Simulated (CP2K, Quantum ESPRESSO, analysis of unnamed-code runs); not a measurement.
**V_O (site 2) in SiO2 (P3_121): how far do the levels depend on the basis and the functional? (CP2K)**

Question: at which Fermi levels does V_O (site 2) in SiO2 (P3_121) change its charge, and how much of the answer depends on the basis and the functional? The model is a cell of 72 host atoms with 1 O taken out.

Main program and level: CP2K 2026.2; CP2K Gaussian and plane waves DFT, PBEsol, SR-DZVP basis, GTH potentials; charged supercells in a uniform background, point-charge correction with alignment at far sites; energies and band edges count from a defect-free reference that was run again at each level.

## 1. Set-up

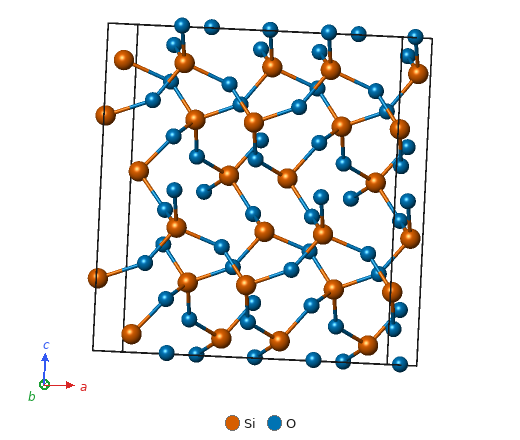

Start, viewed slightly off an axis; silicon orange, oxygen blue. Bonds to atoms that aren't drawn are left out. Some periodic images of atoms are drawn too.

The cell holds 71 atoms: 24 Si and 47 O. Its edges and angles: a = 9.830 Å, b = 8.513 Å, c = 10.863 Å, α = 90.0°, β = 90.0°, γ = 90.0°. It derives from SiO2 (space group P3_121). Nearest the centre at fractional (0.385, 0.641, 0.613): Si24 at 1.63 Å, Si20 at 1.63 Å, O28 at 2.63 Å, O62 at 2.65 Å, O30 at 2.65 Å, O8 at 2.67 Å, O52 at 2.69 Å, O68 at 2.69 Å.

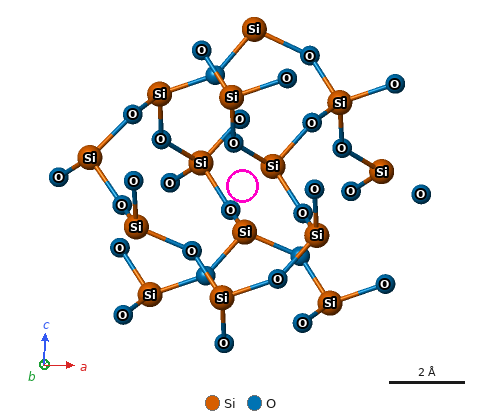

The atoms within 5 Å of the centre. A ring marks the centre wherever it is empty. Bonds to atoms that aren't drawn are left out.

Screening for the image-charge correction: ε∞ = (2.46, 2.46, 2.49), ε0 = (4.57, 4.57, 4.79), from a response run on this crystal (DFPT, PBEsol, Quantum ESPRESSO) at that run's own cell.

The cell's shortest repeat is 8.5 Å.

The lattice is that of the generated start and is not relaxed at this level, so the cell is under some stress. The defect cells started from host positions that belonged to a slightly different cell and were relaxed from there (far atoms can keep part of that offset, which is not corrected); the defect-free reference was therefore run again, with its atoms relaxed in this cell from the symmetric sites after random displacements of about 0.02 Å, and all energies, band edges, site potentials and the largest displacements by state count from it. The distances above are those of the first positions.

## 2. Band edges

Levels are counted from the valence top, which comes from the defect-free supercell, zone centre alone; the energy of the host comes from the defect-free supercell at the defects' own k-points, so that the host's part of the sampling error cancels.

The reference run again (same program, basis, grids and k-point as the defect cells; input and log not shown here) gives a total energy of -23541.482 eV, 0.899 eV below the mismatched cell, a highest filled level at 1.476 eV and a lowest empty one at 8.099 eV on its own zero.

The gap at this level is 6.62 eV. The plane-wave run of the sampling test gives 5.89 eV with the same functional, on its own k-points and positions; whether basis, potentials, k-points or positions make the difference was not traced.

Test of the sampling: at the zone centre alone the host's energy lies under 1 meV an atom above its value on a dense mesh of the primitive cell, both taken in plane waves, close enough for the relaxations.

## 3. Relaxing each charge state

Each state starts from the atoms near the defect displaced at random, so that no symmetry of the ideal site is imposed. An odd electron count needs spin polarisation, and the total moment is held fixed to keep the state apart from its neighbours in spin. Basis functions without a nucleus stand at the vacant site, for electrons that may collect there. Charge +1 is shown in full.

Input file defect.inp:

```
&GLOBAL
  PROJECT defect
  RUN_TYPE GEO_OPT
  PRINT_LEVEL LOW
&END GLOBAL
&FORCE_EVAL
  METHOD QS
  &DFT
    BASIS_SET_FILE_NAME BASIS_MOLOPT
    POTENTIAL_FILE_NAME GTH_POTENTIALS
    UKS T
    MULTIPLICITY 2
    CHARGE 1
    &MGRID
      CUTOFF 500
      REL_CUTOFF 45
      NGRIDS 5
    &END MGRID
    &QS
      METHOD GPW
      EPS_DEFAULT 1.0E-10
      EXTRAPOLATION USE_PREV_P
    &END QS
    &SCF
      SCF_GUESS ATOMIC
      EPS_SCF 1.0E-5
      MAX_SCF 150
      ADDED_MOS 16 16
      CHOLESKY OFF
      EPS_EIGVAL 1.0E-7
      &DIAGONALIZATION ON
        ALGORITHM STANDARD
      &END DIAGONALIZATION
      &MIXING ON
        METHOD BROYDEN_MIXING
        ALPHA 0.2
        BETA 1.5
        NBUFFER 8
      &END MIXING
      &SMEAR ON
        METHOD FERMI_DIRAC
        ELECTRONIC_TEMPERATURE [K] 116.045
        FIXED_MAGNETIC_MOMENT 1
      &END SMEAR
    &END SCF
    &XC
      &XC_FUNCTIONAL
        &GGA_X_PBE_SOL
        &END GGA_X_PBE_SOL
        &GGA_C_PBE_SOL
        &END GGA_C_PBE_SOL
      &END XC_FUNCTIONAL
    &END XC
    &PRINT
      &KPOINTS ON
      &END KPOINTS
      &MULLIKEN ON
        &EACH
          QS_SCF 0
          GEO_OPT 0
          CELL_OPT 0
          MD 0
        &END EACH
        ADD_LAST NUMERIC
      &END MULLIKEN
      &MO ON
        ENERGIES T
        OCCUPATION_NUMBERS T
        &EACH
          QS_SCF 0
          GEO_OPT 0
          CELL_OPT 0
          MD 0
        &END EACH
        ADD_LAST NUMERIC
      &END MO
      &E_DENSITY_CUBE ON
        STRIDE 2 2 2
        &EACH
          QS_SCF 0
          GEO_OPT 0
          CELL_OPT 0
          MD 0
        &END EACH
        ADD_LAST NUMERIC
      &END E_DENSITY_CUBE
      &V_HARTREE_CUBE ON
        STRIDE 2 2 2
        &EACH
          QS_SCF 0
          GEO_OPT 0
          CELL_OPT 0
          MD 0
        &END EACH
        ADD_LAST NUMERIC
      &END V_HARTREE_CUBE
    &END PRINT
  &END DFT
  &SUBSYS
    &CELL
      A 9.8299324000 0.0000000000 0.0000000000
      B 0.0000000000 8.5129712000 0.0000000000
      C 0.0000000000 0.0000000000 10.8626022000
      PERIODIC XYZ
    &END CELL
    &COORD
      Si  1.3490129861 2.3044293028 0.0259415667
      Si  3.8117238431 6.4874235253 0.0388771762
      Si  1.3651628290 6.1743812679 3.5927096458
      Si  3.7876049861 1.9807833028 3.6304805667
      Si  2.2813249861 0.0355733028 1.8295735667
      Si  4.7282849861 4.2581953028 1.8286345667
      O   0.4131399861 1.7474973028 4.2041015667
      O   2.8807043875 5.9342857510 4.2240988531
      O   0.8083639861 3.7261913028 0.6076215667
      O   3.2172789861 7.9431663028 0.6019725667
      O   1.3270969861 7.2944023028 2.4098355667
      O   3.7793329861 3.0691723028 2.4094835667
      O   1.3339099861 1.2324703028 1.2586085667
      O   3.7840059861 5.4582083028 1.2594855667
      O   0.8113239861 4.7775493028 3.0464335667
      O   3.2250419861 0.5612353028 3.0557425667
      O   0.4552717508 6.7469735870 4.8403043816
      O   2.8990959802 2.5178097824 4.8476413564
      Si  1.3000813448 2.3087427673 5.3965919495
      Si  3.7840908095 6.5816955868 5.4357861146
      Si  1.3099099736 6.2185323806 9.0575348819
      Si  3.7710215207 1.9985211999 8.9858672359
      Si  2.2892977580 0.0556555775 7.2761829832
      Si  4.6822301133 4.2705535010 7.2152210631
      O   0.4134089861 1.7515703028 9.6057455667
      O   2.8199478025 6.0084799752 9.6075580435
      O   0.7625044882 3.6919833012 5.9566763345
      O   3.2127852160 7.9558773851 6.0514192837
      O   1.3248879998 7.2487044940 7.8253145845
      O   3.8188873890 3.0462387655 7.8290470422
      O   1.3323029861 1.2386633028 6.6611735667
      O   0.8524431901 4.7503216845 8.4510489256
      O   3.2313696241 0.5831749269 8.4992317987
      O   0.4089659861 6.7421393028 10.2522595667
      O   2.8559949861 2.5248273028 10.2522685667
      Si  6.2319269861 2.3076803028 0.0270615667
      Si  8.6614439861 6.5145433028 0.0311445667
      Si  6.2683730302 6.1819904325 3.6299628375
      Si  8.6663439861 1.9816093028 3.6256465667
      Si  7.1798829861 0.0351293028 1.8274695667
      Si  9.6103179861 4.2498833028 1.8287575667
      O   5.2973259861 1.7475383028 4.2058985667
      O   7.7269679861 5.9675403028 4.2089555667
      O   5.6677089861 3.7226863028 0.6034845667
      O   8.1212119861 7.9401023028 0.6057045667
      O   6.2265129861 7.2930893028 2.4065445667
      O   8.6419489861 3.0726023028 2.4073995667
      O   6.2370719861 1.2356653028 1.2591795667
      O   8.6386859861 5.4249963028 1.2510465667
      O   5.6737527110 4.8223410644 3.0249853843
      O   8.1248449861 0.5556323028 3.0536875667
      O   5.2784632596 6.7700375105 4.8979687148
      O   7.7410569861 2.5292023028 4.8546115667
      Si  6.2788415303 2.3191356894 5.4139868382
      Si  8.6584889861 6.5234203028 5.4293645667
      Si  6.2213189742 6.2235808262 9.0714042446
      Si  8.6654579861 1.9839343028 9.0269505667
      Si  7.1789829861 0.0356643028 7.2291405667
      Si  9.6306272982 4.2247070768 7.2272273925
      O   5.2996999861 1.7472493028 9.6055245667
      O   7.7368869861 5.9662833028 9.6020815667
      O   5.7046847806 3.7446804503 5.9742902780
      O   8.1191469861 7.9472923028 6.0042135667
      O   6.2241077925 7.3415740462 7.8186170710
      O   8.6345729861 3.0775133028 7.8107495667
      O   6.2356589861 1.2365693028 6.6606595667
      O   8.6397419861 5.4533993028 6.6639135667
      O   5.6339535584 4.7825380692 8.4227905539
      O   8.1251519861 0.5573923028 8.4542815667
      O   5.3070973297 6.7223462167 10.2953863598
      O   7.7412589861 2.5305013028 10.2569925667
      Og 3.7849299861 5.4603303028 6.6586985667
    &END COORD
    &KIND Og
      ELEMENT O
      BASIS_SET DZVP-MOLOPT-SR-GTH-q6
      GHOST T
    &END KIND
    &KIND Si
      BASIS_SET DZVP-MOLOPT-SR-GTH-q4
      POTENTIAL GTH-PBE-q4
    &END KIND
    &KIND O
      BASIS_SET DZVP-MOLOPT-SR-GTH-q6
      POTENTIAL GTH-PBE-q6
    &END KIND
    &PRINT
      &ATOMIC_COORDINATES ON
      &END ATOMIC_COORDINATES
      &CELL ON
      &END CELL
    &END PRINT
  &END SUBSYS
  &PRINT
    &FORCES ON
    &END FORCES
  &END PRINT
&END FORCE_EVAL
&MOTION
  &GEO_OPT
    OPTIMIZER BFGS
    MAX_ITER 80
    MAX_FORCE [eV*angstrom^-1] 0.04
    RMS_FORCE [eV*angstrom^-1] 0.04
    MAX_DR 5.0E-2
    RMS_DR 3.0E-2
  &END GEO_OPT
  &CONSTRAINT
    &FIXED_ATOMS
      LIST 72
    &END FIXED_ATOMS
  &END CONSTRAINT
  &PRINT
    &TRAJECTORY ON
    &END TRAJECTORY
    &CELL ON
    &END CELL
    &FORCES ON
    &END FORCES
    &RESTART OFF
    &END RESTART
    &RESTART_HISTORY OFF
    &END RESTART_HISTORY
  &END PRINT
&END MOTION
```

The run is started by

```sh
> OMP_NUM_THREADS=1 cp2k.psmp -i defect.inp -o defect.out
```

Numbers of over 12 decimals in the logs are rounded to 6 here.

The log of the run:

```text
CP2K| version string:                                       CP2K version 2026.2
 CP2K| Input file name                                                defect.inp

[...]
GLOBAL| Basis set file name                                        BASIS_MOLOPT
 GLOBAL| Potential file name                                      GTH_POTENTIALS
[...]
GLOBAL| Project name                                                     defect
 GLOBAL| Run type                                                        GEO_OPT
[...]
GLOBAL| Total number of message passing processes                             1
 GLOBAL| Number of threads for this process                                    1
[...]
CELL| Volume [angstrom^3]:                                           909.003532
 CELL| Vector a [angstrom]:       9.830     0.000     0.000   |a| =     9.829932
 CELL| Vector b [angstrom]:       0.000     8.513     0.000   |b| =     8.512971
 CELL| Vector c [angstrom]:       0.000     0.000    10.863   |c| =    10.862602
 CELL| Angle (b,c), alpha [degree]:                                    90.000000
 CELL| Angle (a,c), beta  [degree]:                                    90.000000
 CELL| Angle (a,b), gamma [degree]:                                    90.000000
 CELL| Numerically orthorhombic:                                             YES
 CELL| Periodicity                                                           XYZ

[...]
TOTAL NUMBERS AND MAXIMUM NUMBERS

  Total number of            - Atomic kinds:                                   3
                             - Atoms:                                         72
                             - Shell sets:                                    72
                             - Shells:                                       360
                             - Primitive Cartesian functions:                336
                             - Cartesian basis functions:                   1008
                             - Spherical basis functions:                    936

  Maximum angular momentum of- Orbital basis functions:                        2
                             - Local part of the GTH pseudopotential:          2
                             - Non-local part of the GTH pseudopotential:      2

 MODULE QUICKSTEP: ATOMIC COORDINATES IN ANGSTROM

   Atom Kind Element         X             Y             Z       Z(eff)     Mass
[... as in the input ...]

 SCF PARAMETERS         Density guess:                                    ATOMIC
                        --------------------------------------------------------
                        max_scf:                                             150
                        max_scf_history:                                       0
                        max_diis:                                              4
                        --------------------------------------------------------
                        eps_scf:                                        1.00E-05
                        eps_scf_history:                                0.00E+00
                        eps_diis:                                       1.00E-01
                        eps_eigval:                                     1.00E-07
                        --------------------------------------------------------
                        level_shift [a.u.]:                             0.000000
                        added MOs                                        16   16
                        --------------------------------------------------------
                        Mixing method:                            BROYDEN_MIXING
                                                charge density mixing in g-space
                        --------------------------------------------------------
                        Smear method:                                FERMI_DIRAC
                        Electronic temperature [K]:                        116.0
[...]
Spin 2

 Number of electrons:                                                        188
 Number of occupied orbitals:                                                188
 Number of molecular orbitals:                                               204

 Number of orbital functions:                                                936
 Number of independent orbital functions:                                    936

 SCF WAVEFUNCTION OPTIMIZATION

  Step     Update method    Convergence         Total energy    Change
  ------------------------------------------------------------------------------
     1 Broy./Diag. 0.20E+00     0.00001962      -849.1172994640 -8.49E+02
     2 Broy./Diag. 0.20E+00     0.00000395      -849.1175681389 -2.69E-04

  *** SCF run converged in     2 steps ***

  Electronic density on regular grids:       -376.9999999983        0.0000000017
  Core density on regular grids:              377.9999999761       -0.0000000239
  Total charge density on r-space grids:        0.9999999777
  Total charge density g-space grids:           0.9999999777

  Overlap energy of the core charge distribution:               6.64827e-07
  Self energy of the core charge distribution:              -2197.923551
  Core Hamiltonian energy:                                    617.338691
  Hartree energy:                                             926.330240
  Exchange-correlation energy:                               -194.862949
  Electronic entropic energy:                                  -0.000000
  Fermi energy:                                                 0.167798

  Total energy:                                              -849.117568
  Total energy (extrapolated to T->0):                       -849.117568

 MO| ALPHA EIGENVALUES AND OCCUPATION NUMBERS
 MO|
 MO|  Index      Eigenvalue [a.u.]        Eigenvalue [eV]             Occupation
 [... lower levels ...]
 MO|    180               0.041993               1.142690               1.000000
 MO|    181               0.042991               1.169838               1.000000
 MO|    182               0.043654               1.187880               1.000000
 MO|    183               0.043877               1.193966               1.000000
 MO|    184               0.046951               1.277588               1.000000
 MO|    185               0.049648               1.350996               1.000000
[...]
MO| Sum:                                                             189.000000
 MO| E(Fermi):            0.219929 a.u.          5.984569 eV
 MO| Band gap:            0.153804 a.u.          4.185220 eV

 MO| BETA EIGENVALUES AND OCCUPATION NUMBERS
 MO|
 MO|  Index      Eigenvalue [a.u.]        Eigenvalue [eV]             Occupation
 [... lower levels ...]
[...]
MO|    202               0.373299              10.157977               0.000000
 MO|    203               0.377730              10.278561               0.000000
 MO|    204               0.380745              10.360601               0.000000
 MO| Sum:                                                             188.000000
 MO| E(Fermi):            0.115667 a.u.          3.147454 eV
 MO| Band gap:            0.073745 a.u.          2.006716 eV

  Integrated spin density:                                          1.0000000000
  Integrated absolute spin density:                                 1.0392963739

 The sum of alpha and beta density is written in Cube    file format to the file:

 defect-ELECTRON_DENSITY-1_17.cube

 The spin density is written in Cube    file format to the file:

 defect-SPIN_DENSITY-1_17.cube

 !-----------------------------------------------------------------------------!
                     Mulliken Population Analysis

 #  Atom  Element  Kind  Atomic population (alpha,beta) Net charge  Spin moment
       1     Si       1         1.548287     1.548114     0.903599     0.000173
       2     Si       1         1.549893     1.549485     0.900621     0.000408
       3     Si       1         1.553718     1.547140     0.899142     0.006577
       4     Si       1         1.554881     1.554499     0.890620     0.000381
       5     Si       1         1.550774     1.550478     0.898748     0.000295
       6     Si       1         1.553135     1.553085     0.893780     0.000050
[...]
70     O        2         3.214036     3.213742    -0.427778     0.000294
      71     O        2         3.216931     3.216889    -0.433820     0.000042
      72     O        3         0.153953     0.008232    -0.162186     0.145721
 # Total charge and spin      189.000000   188.000000     1.000000     1.000000

 !-----------------------------------------------------------------------------!

 ENERGY| Total FORCE_EVAL ( QS ) energy [hartree]           -849.117568
```

Run time: 47 min. Hardware: 1 thread of Arm Neoverse V2, shared host; peak memory 2.8 GiB.

The trajectory file begins after the first move, so step 0 below is not the start; the moves count from the displaced start. The last entry is the final structure solved once more.

The steps of the relaxation:

| step | energy less that of the first step (eV) |
| --- | --- |
| 0 | 0.0000 |
| 1 | -0.6850 |
| 2 | -0.7575 |
| 3 | -0.8016 |
| 4 | -0.8189 |
| 5 | -0.8324 |
| 6 | -0.8411 |
| 7 | -0.8446 |
| 8 | -0.8556 |
| 9 | -0.8611 |
| 10 | -0.8622 |
| 11 | -0.8694 |
| 12 | -0.8731 |
| 13 | -0.8742 |
| 14 | -0.8754 |
| 15 | -0.8763 |
| 16 | -0.8769 |
| 17 | -0.8842 |

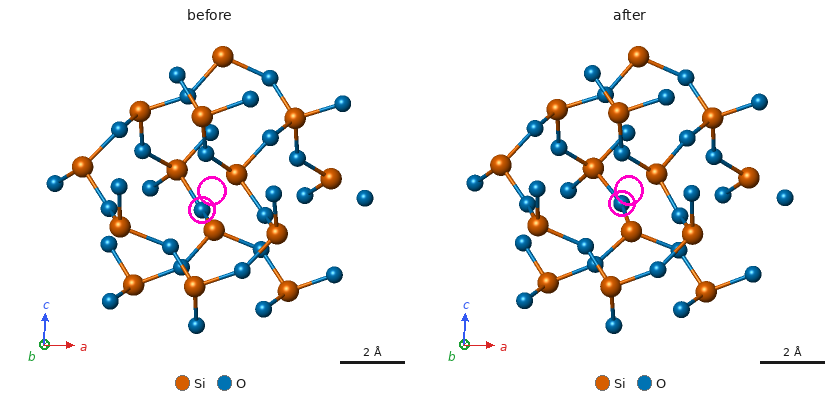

Before and after: the atoms that start within 5 Å of the centre. O28, which moves most, is ringed if it is among them. A ring with no atom in it marks the empty centre. Bonds to atoms that aren't drawn are left out.

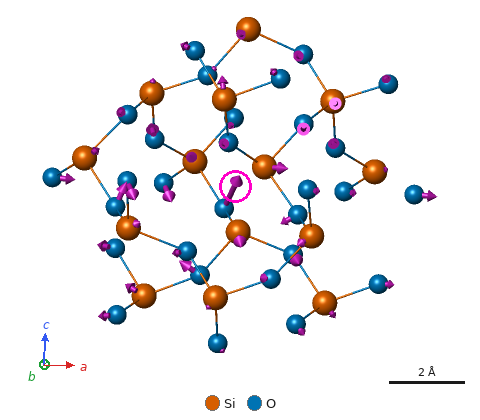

Displacements in the relaxation near the centre, exaggerated, the mean shift taken out; the longest in the cell stands for 0.31 Å. A ring marks the centre wherever it is empty. Bonds to atoms that aren't drawn are left out.

The atoms that moved most (Å, the mean shift of all atoms taken out):

| atom | dx | dy | dz | length |
| --- | --- | --- | --- | --- |
| O28 | 0.103 | -0.226 | 0.187 | 0.311 |
| O68 | -0.021 | 0.169 | -0.037 | 0.174 |
| O31 | 0.059 | -0.129 | -0.094 | 0.170 |
| O27 | 0.049 | -0.022 | 0.118 | 0.130 |
| O29 | -0.032 | 0.100 | 0.073 | 0.128 |
| O52 | 0.043 | -0.112 | -0.043 | 0.127 |
| O8 | -0.094 | -0.057 | 0.062 | 0.126 |
| Si20 | 0.028 | -0.101 | -0.065 | 0.124 |

Neighbours of the ideal centre at the end:

| atom | distance (Å) |
| --- | --- |
| Si20 | 1.650 |
| Si24 | 1.667 |
| O28 | 2.370 |
| O68 | 2.559 |
| O30 | 2.604 |
| O8 | 2.611 |
| O62 | 2.622 |
| O52 | 2.656 |

Energies on the run's own zero. States near gap, by row:

| spin | k | band | energy (eV) | filled by count |
| --- | --- | --- | --- | --- |
| up | 0 | 185 | 1.351 | 1 |
| up | 0 | 186 | 1.412 | 1 |
| up | 0 | 187 | 1.424 | 1 |
| up | 0 | 188 | 1.457 | 1 |
| up | 0 | 189 | 2.118 | 1 |
| up | 0 | 190 | 6.303 | 0 |
| up | 0 | 191 | 8.154 | 0 |
| up | 0 | 192 | 8.601 | 0 |
| up | 0 | 193 | 8.765 | 0 |
| down | 0 | 184 | 1.28 | 1 |
| down | 0 | 185 | 1.354 | 1 |
| down | 0 | 186 | 1.417 | 1 |
| down | 0 | 187 | 1.427 | 1 |
| down | 0 | 188 | 1.46 | 1 |
| down | 0 | 189 | 3.466 | 0 |
| down | 0 | 190 | 7.303 | 0 |
| down | 0 | 191 | 8.177 | 0 |
| down | 0 | 192 | 8.927 | 0 |

(Continued in part 2 of 2.)

[Logs are printed without paths, hosts, clocks, repeated set-up lines and the standing remarks that a program may print on its own settings, such as how far it seeks lower states.]

[Hosts, paths, dates, database ids (printed as entryN), source tags and the programs' standing remarks are cut or masked in the printed files.]

[For some hosts the program warned that the k-mesh of the response run may be too coarse for force constants and the static dielectric constant; such warnings are not shown here.]

[Charge tables in the logs are Mulliken or Hirshfeld populations, whose sizes and signs can differ; where basis functions stand at a vacancy, SIESTA counts their charge against the missing atom's valence.]

[In relaxation paths of CP2K, step 0 can be the structure after the first move, since the trajectory file begins there, and the last row can be the final structure solved once more.]

[This study's Quantum ESPRESSO runs used version 7.5.]
